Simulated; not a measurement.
# Geometry relaxation, with input and output: Si₁₆C₁₅N (part 1 of 3)

- system: Si₁₆C₁₅N (defect cell, 32 atoms in the cell)
- method: DFT PBE, scalar-relativistic, plane waves, PAW, spin-polarised

The structure derives from a Materials Project entry. It belongs to a series of runs on one base structure; here: N on a C site (a), charge +0, atoms relaxed at the host's cell.

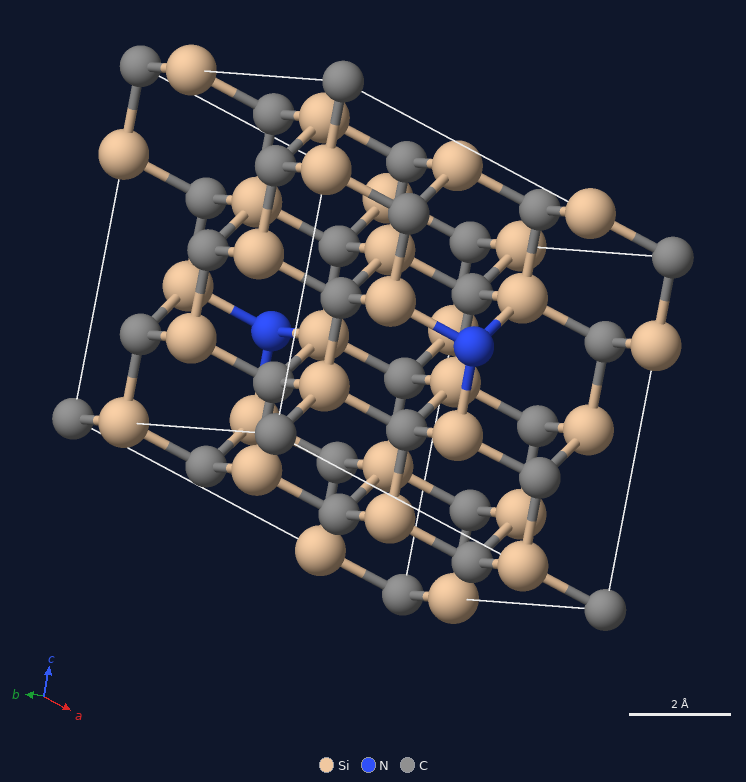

Fig. 1: The structure as given in the input (ball-and-stick view of the cell of the calculation, seen at an oblique angle). An atom can appear more than once, as a periodic image. Near neighbours in the periodic cell (some may lie outside the picture): Si has 3 C at 1.79 to 1.97 Å and 1 N at 1.90 to 1.96 Å; Si has 4 C at 1.90 Å; N has 4 Si at 1.90 to 1.96 Å; C has 4 Si at 1.79 to 1.97 Å.

Key numbers

- outcome: converged
- electrons treated: 129
- free energy: −14327.9602 eV
- Fermi energy: 11.338 eV
- gap on the k-point mesh: none (metallic)
- net moment of the cell: 0.50 μB
- integrated absolute moment: 0.54 μB
- final volume: 336.05 Å³
- largest force (length of the vector) at the end: 0.028 eV/Å
- hardware: 4 threads of AMD EPYC (Zen 3), 189 GiB of memory available, shared host
- wall time: 1.9 min (CPU time 6.9 min)
- peak memory: 1 GiB

Remarks

The k-point mesh is coarse for a cell of this size, so the results may not be converged.

Input
```yaml
crystal:
  lattice:
    - [4.3797259415, -4.3797259415, 4.3797259415]
    - [4.3797259415, 4.3797259415, -4.3797259415]
    - [-4.3797259415, 4.3797259415, 4.3797259415]
  atoms:
    - { symbol: Si, position: [0.5048310636, 0.0059104626, 0.2473705133], spin: 0.2 }
    - { symbol: Si, position: [0.75, 0.75, 0.25] }
    - { symbol: Si, position: [0.0, 0.5, 0.25] }
    - { symbol: Si, position: [0.2560624534, 0.0174350297, 0.5035438024], spin: 0.2 }
    - { symbol: Si, position: [0.25, 0.25, 0.25] }
    - { symbol: Si, position: [0.5000352143, 0.7426583615, 0.4966968042], spin: 0.2 }
    - { symbol: Si, position: [0.75, 0.5, 0.5] }
    - { symbol: Si, position: [0.0, 0.0, 0.75] }
    - { symbol: Si, position: [0.0, 0.25, 0.5] }
    - { symbol: Si, position: [0.25, 0.75, 0.75] }
    - { symbol: Si, position: [0.5, 0.5, 0.75] }
    - { symbol: Si, position: [0.75, 0.0, 0.0] }
    - { symbol: Si, position: [0.7506801393, 0.2529908391, 0.7492043095], spin: 0.2 }
    - { symbol: Si, position: [0.0, 0.75, 0.0] }
    - { symbol: Si, position: [0.25, 0.5, 0.0] }
    - { symbol: Si, position: [0.5, 0.25, 0.0] }
    - { symbol: "N", position: [0.500703457, 0.002231919, 0.4982582814], spin: 0.2 }
    - { symbol: C, position: [0.75, 0.75, 0.5] }
    - { symbol: C, position: [0.0, 0.5, 0.5] }
    - { symbol: C, position: [0.25, 0.0, 0.75] }
    - { symbol: C, position: [0.25, 0.25, 0.5] }
    - { symbol: C, position: [0.5, 0.75, 0.75] }
    - { symbol: C, position: [0.75, 0.5, 0.75] }
    - { symbol: C, position: [0.0, 0.0, 0.0] }
    - { symbol: C, position: [0.0, 0.25, 0.75] }
    - { symbol: C, position: [0.25, 0.75, 0.0] }
    - { symbol: C, position: [0.5, 0.5, 0.0] }
    - { symbol: C, position: [0.75, 0.0, 0.25] }
    - { symbol: C, position: [0.75, 0.25, 0.0] }
    - { symbol: C, position: [0.0, 0.75, 0.25] }
    - { symbol: C, position: [0.25, 0.5, 0.25] }
    - { symbol: C, position: [0.5, 0.25, 0.25] }
  host:
    lattice:
      - [0.0, 2.1898629708, 2.1898629708]
      - [2.1898629708, 0.0, 2.1898629708]
      - [2.1898629708, 2.1898629708, 0.0]
    atoms:
      - { symbol: Si, position: [0.25, 0.25, 0.25] }
      - { symbol: C, position: [0.0, 0.0, 0.0] }
basis:
  ecutwfc: 420
  xc_grid: 2
kpoints:
  mp_grid: { grid: [2, 2, 2], shift: [0.5, 0.5, 0.5] }
hamiltonian:
  xc: pbe
scf:
  occupations: { method: gaussian, width: 0.01 }
output:
  forces: true
  stress: false
  eigenvalues: true
  populations: true
  charged_corrections:
    defect_position: [0.5, 0.0, 0.5]
    epsilon: [[10.3878, 0.0, 0.0], [0.0, 10.3878, 0.0], [0.0, 0.0, 10.3878]]
  write_density: true
  write_potential: true
  elf: true
  volumetric_format: npy
magnetization:
  spin_polarized: true
relax:
  adjacent_minimum: "off"
  f_tol: 0.025
  max_steps: 45
```

Launch command:
```bash
dft run input.yaml --threads 4 --pin off --max-ram 10240MiB --backend cpu --events-out ev --progress --plain --runs-dir out
```

Output
```
Engine: dft, x86_64-unknown-linux-gnu
Pseudopotentials: kind: paw
Pseudopotential: Si, paw, valence charge 4, recommended cutoff 420 eV (normal), Si.paw
Pseudopotential: N, paw, valence charge 5, recommended cutoff 420 eV (normal), N.paw
Pseudopotential: C, paw, valence charge 4, recommended cutoff 420 eV (normal), C.paw
Functional definition: PBE
  parameter kappa = 0.804
  parameter beta = 0.06672455060314922
  exchange = pbe_x(kappa = kappa, mu = beta*pi^2/3)
  correlation = pbe_c(beta = beta)
Crystal: 32 atoms, lattice volume = 336.048 Å³
Basis set: ecut = 420 eV, 6603 PW (Γ), exchange–correlation on 108×108×108 points (8 copies of the dense FFT grid, shifted against one another)
Bands: 97, of which v1, the nominal top of the filled ones, is band 65 counted from 1 (64 counted from 0)
Symmetry: 1 space group operations
Space group: P1 (ITA 1), of the structure as read, at distance tolerance 7.0e-5 Å
Magnetic group: BNS 1.1 (UNI 1), of the structure as read, at distance tolerance 7.0e-5 Å
k-points: 4 of 8 (time reversal used)
Non-local potential: Si, projectors of the file, l = 0: 2, l = 1: 2, l = 2: 2
Non-local potential: N, projectors of the file, l = 0: 2, l = 1: 2, l = 2: 1
Non-local potential: C, projectors of the file, l = 0: 2, l = 1: 2, l = 2: 1
PAW form: soft (Blöchl's): semilocal exchange-correlation on the pseudo side does not see the compensation charge
PAW one-centre angular grid: Si, 110 points (default); XC on 64 Gauss nodes
PAW one-centre angular grid: N, 110 points (default); XC on 64 Gauss nodes
PAW one-centre angular grid: C, 110 points (default); XC on 64 Gauss nodes
Initial density: superposition of atomic densities (chi_scale 0.1, normalization cell, long waves kept (reshape's long-wave potential 0.22 eV rms))
Starting moments: Σ|m| = 1 μB on 5 of 32 sites
Initial wavefunctions: pseudopotential atomic-orbital guess
Functional: x = pbe(κ = 0.804, μ = 0.2195149727645171), c = pbe(β = 0.06672455060314922)
SCF iter   1: F=—  HF=-14357.017409 eV  |F-HF|=—  |Δ(HF+E_count)|=         —  Δρ=7.45e-2 (↑7.45e-2 ↓7.45e-2)  dr2=9.80e1  dr2_m=3.44e-2  M=0.500 μB ∫|m|=0.524 μB  β_m=0.30  ethr=3.10e-3  ⟨swp⟩=6.2  Hψ=3605  notcnv=0  defer=24
preconditioner: auto → Kerker (q_TF=auto, 2.326 Å⁻¹)  [metal: Δε(μ)=0.003 eV  Ē_g=12.810 eV  σ=0.010 eV  W_gap=0.16  n_scr=78 (ndim 8)  ℏωp=23.0 eV  f_vac=0.000  D(μ)=29.74/eV (n_scr^D=368)]
spin=Collinear: Kerker preconditioning applied to the charge; magnetization (m = ρ↑ − ρ↓) channel mixes plain (no charge-response kernel on spin).
SCF iter   2: F=—  HF=-14339.206291 eV  |F-HF|=—  |Δ(HF+E_count)|=    1.78e1  Δρ=4.60e-2 (↑4.59e-2 ↓4.60e-2)  dr2=3.92e1  dr2_m=1.79e-2  M=0.500 μB ∫|m|=0.522 μB  β_m=0.30  ethr=3.10e-3  ⟨swp⟩=3.0  Hψ=1530  notcnv=0  defer=188
SCF iter   3: F=—  HF=-14328.305317 eV  |F-HF|=—  |Δ(HF+E_count)|=    1.09e1  Δρ=1.56e-2 (↑1.55e-2 ↓1.56e-2)  dr2=3.12e0  dr2_m=9.25e-3  M=0.500 μB ∫|m|=0.550 μB  β_m=0.30  ethr=3.10e-3  ⟨swp⟩=3.5  Hψ=1418  notcnv=0  defer=188
SCF iter   4: F=—  HF=-14327.776152 eV  |F-HF|=—  |Δ(HF+E_count)|=   5.29e-1  Δρ=4.55e-3 (↑4.55e-3 ↓4.42e-3)  dr2=4.30e-1  dr2_m=4.80e-3  M=0.500 μB ∫|m|=0.527 μB  β_m=0.30  ethr=2.42e-3  ⟨swp⟩=2.8  Hψ=971  notcnv=0  defer=201
SCF iter   5: F=—  HF=-14327.738166 eV  |F-HF|=—  |Δ(HF+E_count)|=   3.80e-2  Δρ=2.82e-3 (↑2.82e-3 ↓2.60e-3)  dr2=1.03e-1  dr2_m=2.63e-3  M=0.500 μB ∫|m|=0.526 μB  β_m=0.30  ethr=3.33e-4  ⟨swp⟩=4.9  Hψ=1199  notcnv=0  defer=201
SCF iter   6: F=—  HF=-14327.724471 eV  |F-HF|=—  |Δ(HF+E_count)|=   1.37e-2  Δρ=1.16e-3 (↑7.76e-4 ↓1.16e-3)  dr2=1.06e-2  dr2_m=1.43e-3  M=0.500 μB ∫|m|=0.526 μB  β_m=0.30  ethr=7.96e-5  ⟨swp⟩=3.8  Hψ=1084  notcnv=0  defer=202
SCF iter   7: F=—  HF=-14327.722393 eV  |F-HF|=—  |Δ(HF+E_count)|=   2.08e-3  Δρ=7.50e-4 (↑5.97e-4 ↓7.50e-4)  dr2=2.49e-3  dr2_m=8.10e-4  M=0.500 μB ∫|m|=0.528 μB  β_m=0.30  ethr=8.21e-6  ⟨swp⟩=3.1  Hψ=1409  notcnv=0  defer=202
Mixer restart at iter 7: flushing history
spin-set hold released at iteration 7 (site moments contracting): the magnetisation degrees of freedom join the quasi-Newton model from the next iteration; the mixer history was flushed
SCF iter   8: F=—  HF=-14327.722109 eV  |F-HF|=—  |Δ(HF+E_count)|=   2.84e-4  Δρ=5.12e-4 (↑4.76e-4 ↓5.12e-4)  dr2=1.50e-3  dr2_m=4.60e-4  M=0.500 μB ∫|m|=0.529 μB  β_m=0.65  ethr=1.93e-6  ⟨swp⟩=1.5  Hψ=608  notcnv=0  defer=202
SCF iter   9: F=—  HF=-14327.722342 eV  |F-HF|=—  |Δ(HF+E_count)|=   2.33e-4  Δρ=1.32e-4 (↑1.10e-4 ↓1.32e-4)  dr2=2.82e-4  dr2_m=1.29e-5  M=0.500 μB ∫|m|=0.534 μB  β_m=0.73  ethr=1.16e-6  ⟨swp⟩=2.1  Hψ=1147  notcnv=0  defer=202
SCF iter  10: F=—  HF=-14327.722382 eV  |F-HF|=—  |Δ(HF+E_count)|=   3.96e-5  Δρ=4.21e-5 (↑3.25e-5 ↓4.21e-5)  dr2=6.29e-5  dr2_m=4.92e-7  M=0.500 μB ∫|m|=0.535 μB  β_m=0.87  ethr=2.19e-7  ⟨swp⟩=2.1  Hψ=1052  notcnv=0  defer=202
SCF iter  11: F=—  HF=-14327.722373 eV  |F-HF|=—  |Δ(HF+E_count)|=   8.62e-6  Δρ=1.33e-5 (↑1.33e-5 ↓9.93e-6)  dr2=2.33e-6  dr2_m=1.92e-7  M=0.500 μB ∫|m|=0.536 μB  β_m=0.93  ethr=1.21e-8  ⟨swp⟩=21.0  Hψ=7823  notcnv=0
SCF iter  12: F=-14327.722373 eV  HF=-14327.722373 eV  |F-HF|=1.88e-7  |Δ(HF+E_count)|=   1.15e-7  Δρ=4.23e-6 (↑4.08e-6 ↓4.23e-6)  dr2=3.36e-7  dr2_m=1.28e-8  M=0.500 μB ∫|m|=0.536 μB  ethr=1.81e-9  ⟨swp⟩=9.9  Hψ=4860  notcnv=0
SCF 1 converged in 12 iterations: F = -14327.722373 eV  dr2 = 3.36e-7
  greatest PAW one-centre occupation: 0.790 electrons in one spin orbital (limit 2), on the N atom at site 16 (counted from 0), in its partial waves of l = 0
relax step   1: F+E_penalty+E_count = -14327.72237331 eV  Δ(F+E_penalty+E_count) = +0.000e0 eV  max|allowed force component| = 2.563e0 eV/Å  Δτ_max = 0.0000 Å  (12 SCF iters, dr2 threshold 1.56e-5 eV, accepted)
Initial density: handed on by an earlier stage of this run
Starting moments: Σ|m| = 1 μB on 5 of 32 sites; this step starts from the density that it was given
Initial wavefunctions: those handed on with the density
iter 1 solved again at ethr=3.07e-5 eV; its pass at ethr=3.10e-3 eV (dr2=3.96e-2 eV) is discarded
SCF iter   1: F=—  HF=-14327.906609 eV  |F-HF|=—  |Δ(HF+E_count)|=         —  Δρ=1.60e-3 (↑1.58e-3 ↓1.60e-3)  dr2=4.01e-2  dr2_m=3.29e-5  M=0.500 μB ∫|m|=0.535 μB  β_m=0.30  ethr=3.07e-5  ⟨swp⟩=2.2  Hψ=2250  notcnv=0  defer=202
preconditioner: auto → Kerker (q_TF=auto, 2.326 Å⁻¹)  [metal: Δε(μ)=0.005 eV  Ē_g=11.972 eV  σ=0.010 eV  W_gap=0.27  n_scr=78 (ndim 8)  ℏωp=23.0 eV  f_vac=0.000  D(μ)=32.10/eV (n_scr^D=380)]
spin=Collinear: Kerker preconditioning applied to the charge; magnetization (m = ρ↑ − ρ↓) channel mixes plain (no charge-response kernel on spin).
SCF iter   2: F=—  HF=-14327.901966 eV  |F-HF|=—  |Δ(HF+E_count)|=   4.64e-3  Δρ=1.13e-3 (↑1.11e-3 ↓1.13e-3)  dr2=2.15e-2  dr2_m=1.89e-5  M=0.500 μB ∫|m|=0.535 μB  β_m=0.65  ethr=3.07e-5  ⟨swp⟩=1.0  Hψ=574  notcnv=0  defer=202
SCF iter   3: F=—  HF=-14327.896570 eV  |F-HF|=—  |Δ(HF+E_count)|=   5.40e-3  Δρ=2.05e-4 (↑2.01e-4 ↓2.05e-4)  dr2=1.42e-3  dr2_m=4.77e-7  M=0.500 μB ∫|m|=0.535 μB  β_m=0.69  ethr=1.67e-5  ⟨swp⟩=2.9  Hψ=1011  notcnv=0  defer=202
SCF iter   4: F=—  HF=-14327.896262 eV  |F-HF|=—  |Δ(HF+E_count)|=   3.08e-4  Δρ=8.30e-5 (↑8.06e-5 ↓8.30e-5)  dr2=2.04e-4  dr2_m=5.46e-8  M=0.500 μB ∫|m|=0.535 μB  β_m=0.85  ethr=1.10e-6  ⟨swp⟩=2.2  Hψ=986  notcnv=0  defer=202
SCF iter   5: F=-14327.896217 eV  HF=-14327.896234 eV  |F-HF|=1.71e-5  |Δ(HF+E_count)|=   2.79e-5  Δρ=3.40e-5 (↑3.40e-5 ↓3.39e-5)  dr2=2.39e-5  dr2_m=2.78e-9  M=0.500 μB ∫|m|=0.535 μB  ethr=7.75e-8  ⟨swp⟩=17.5  Hψ=7322  notcnv=0
SCF 2 converged in 5 iterations: F = -14327.896217 eV  dr2 = 2.39e-5
relax step   2: F+E_penalty+E_count = -14327.89621683 eV  Δ(F+E_penalty+E_count) = -1.738e-1 eV  max|allowed force component| = 1.194e0 eV/Å  Δτ_max = 0.0665 Å  (5 SCF iters, dr2 threshold 1.00e-4 eV, accepted)
SCF iter   1: F=—  HF=-14327.972773 eV  |F-HF|=—  |Δ(HF+E_count)|=         —  Δρ=1.60e-3 (↑1.53e-3 ↓1.60e-3)  dr2=3.71e-2  dr2_m=3.98e-5  M=0.500 μB ∫|m|=0.533 μB  β_m=0.30  ethr=1.47e-4  ⟨swp⟩=3.0  Hψ=1590  notcnv=0  defer=202
preconditioner: auto → Resta (q_TF=auto, 2.326 Å⁻¹)  ε∞=4.7  [insulator: Δε(μ)=0.099 eV  Ē_g=11.973 eV  σ=0.010 eV  W_gap=0.63  n_scr=78 (ndim 8)  ℏωp=23.0 eV  f_vac=0.000  D(μ)=38.45/eV (n_scr^D=554)  ε∞_Penn≈4.7]
spin=Collinear: Resta preconditioning applied to the charge; magnetization (m = ρ↑ − ρ↓) channel mixes plain (no charge-response kernel on spin).
SCF iter   2: F=—  HF=-14327.965373 eV  |F-HF|=—  |Δ(HF+E_count)|=   7.40e-3  Δρ=1.06e-3 (↑1.01e-3 ↓1.06e-3)  dr2=1.54e-2  dr2_m=2.31e-5  M=0.500 μB ∫|m|=0.533 μB  β_m=0.57  ethr=2.88e-5  ⟨swp⟩=1.0  Hψ=896  notcnv=0  defer=202
SCF iter   3: F=—  HF=-14327.960237 eV  |F-HF|=—  |Δ(HF+E_count)|=   5.14e-3  Δρ=1.43e-4 (↑1.37e-4 ↓1.43e-4)  dr2=1.93e-4  dr2_m=1.61e-6  M=0.500 μB ∫|m|=0.533 μB  β_m=0.63  ethr=1.19e-5  ⟨swp⟩=3.2  Hψ=1092  notcnv=0  defer=202
iter 4 did not close the SCF: its close was put off for a magnetic moment that had not settled (scf_convergence_deferred on its scf_iter line)
SCF iter   4: F=-14327.960225 eV  HF=-14327.960228 eV  |F-HF|=3.38e-6  |Δ(HF+E_count)|=   9.43e-6  Δρ=4.66e-5 (↑4.49e-5 ↓4.66e-5)  dr2=2.60e-5  dr2_m=2.80e-7  M=0.500 μB ∫|m|=0.533 μB  β_m=0.78  ethr=6.91e-8  ⟨swp⟩=16.1  Hψ=7133  notcnv=0
SCF iter   5: F=-14327.960231 eV  HF=-14327.960232 eV  |F-HF|=8.20e-7  |Δ(HF+E_count)|=   3.59e-6  Δρ=1.23e-5 (↑1.17e-5 ↓1.23e-5)  dr2=1.91e-6  dr2_m=2.02e-8  M=0.500 μB ∫|m|=0.533 μB  ethr=2.02e-8  ⟨swp⟩=10.1  Hψ=5552  notcnv=0
SCF 3 converged in 5 iterations: F = -14327.960231 eV  dr2 = 1.91e-6
relax step   3: F+E_penalty+E_count = -14327.96023071 eV  Δ(F+E_penalty+E_count) = -6.401e-2 eV  max|allowed force component| = 2.083e-2 eV/Å  Δτ_max = 0.0445 Å  (5 SCF iters, dr2 threshold 8.92e-5 eV, accepted)
iter 1 solved again at ethr=1.48e-9 eV; its pass at ethr=3.10e-3 eV (dr2=1.91e-6 eV) is discarded
```
